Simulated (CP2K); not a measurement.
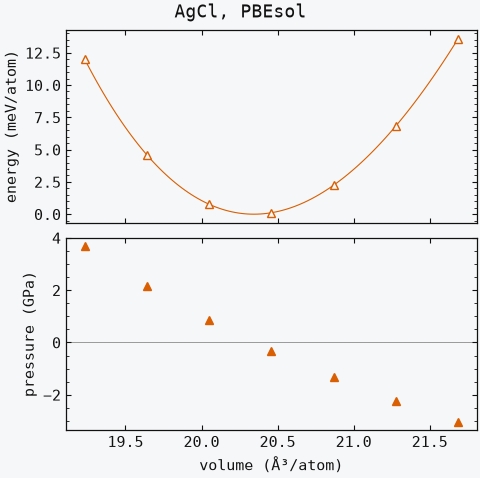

Method: DFT in Gaussian orbitals with a plane-wave density, no spin polarisation; energies at scaled volumes of the given cell, shape and fractions fixed, counted from the fit's minimum, third-order Birch-Murnaghan fit (CP2K 2026.2). Level: PBEsol.

- k mesh: 8×8×8
- occupations: Fermi–Dirac
- smearing width: 0.05 eV
- potentials: GTH PBE with UZH TZVP basis
- density cutoff: 6123 eV
- program settings: ngrids 5, basis sets Ag TZVP-MOLOPT-PBE-GTH-q11, basis sets Cl TZVP-MOLOPT-PBE-GTH-q7, cutoff ry 450 Ry, rel cutoff ry 60 Ry

Cell as given: a = 3.868 Å, b = 3.868 Å, c = 3.868 Å, α = 60.00°, β = 60.00°, γ = 60.00°; 2 atoms.

Caption: Energy and pressure against volume for AgCl, space group Fm-3m (No. 225).

A third-order Birch–Murnaghan fit gives V0 = 20.34 Å³/atom, B0 = 56.2 GPa and B′ = 5.3. The energy is 12.03 meV/atom at volume 19.23 Å³/atom and 13.57 meV/atom at 21.69 Å³/atom; the lowest computed point is at volume 20.46 Å³/atom (0.11 meV/atom), and no other minimum shows. The pressure falls from 3.67 GPa at volume 19.23 Å³/atom to −3.03 GPa at 21.69 Å³/atom, and changes sign near 20.35 Å³/atom.

Run time: the PBEsol equation of state behind this (2 atoms in its input) needed 4.6 min on one thread of AMD EPYC 7R43 (Zen 3). The host was shared with other jobs, which can slow a run.
